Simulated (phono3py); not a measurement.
# Lattice thermal conductivity of CaF₂ from first principles

Fluorite (CaF₂, space group Fm3̄m, No. 225); a = 5.440 Å. r²SCAN force constants from the unnamed code, conductivity by phono3py; third-order terms from a 3 × 3 × 3 supercell, between atoms up to 4.6 Å apart, 19 × 19 × 19 phonon wavevectors.

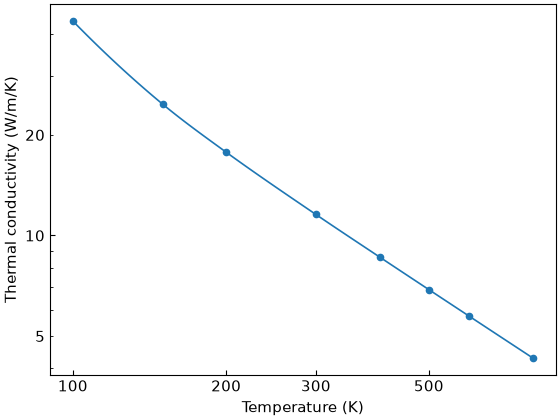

At 300 K the lattice conducts 12 W/m/K. From 300 K up the conductivity falls as T to the power −1.01, close to the 1/T that scattering between three phonons gives. Three-phonon scattering and scattering by natural isotopes are included in the relaxation-time approximation, which counts normal processes as resistive and so tends to lie low. Four-phonon processes, which would lower the values, aren't included, nor are surfaces and defects, which limit real samples at low temperature.

Values given without a source come from calculations.

Cost of the run (phono3py, three-phonon scattering from given force constants, r2SCAN, CaF2, 3 atoms in the unit cell, supercell 6×6×6, third-order supercell 3×3×3, dense mesh 19×19×19): 86 s of wall time on 8 threads of Arm Neoverse V2, shared host. The earlier runs whose files it reads are not counted.
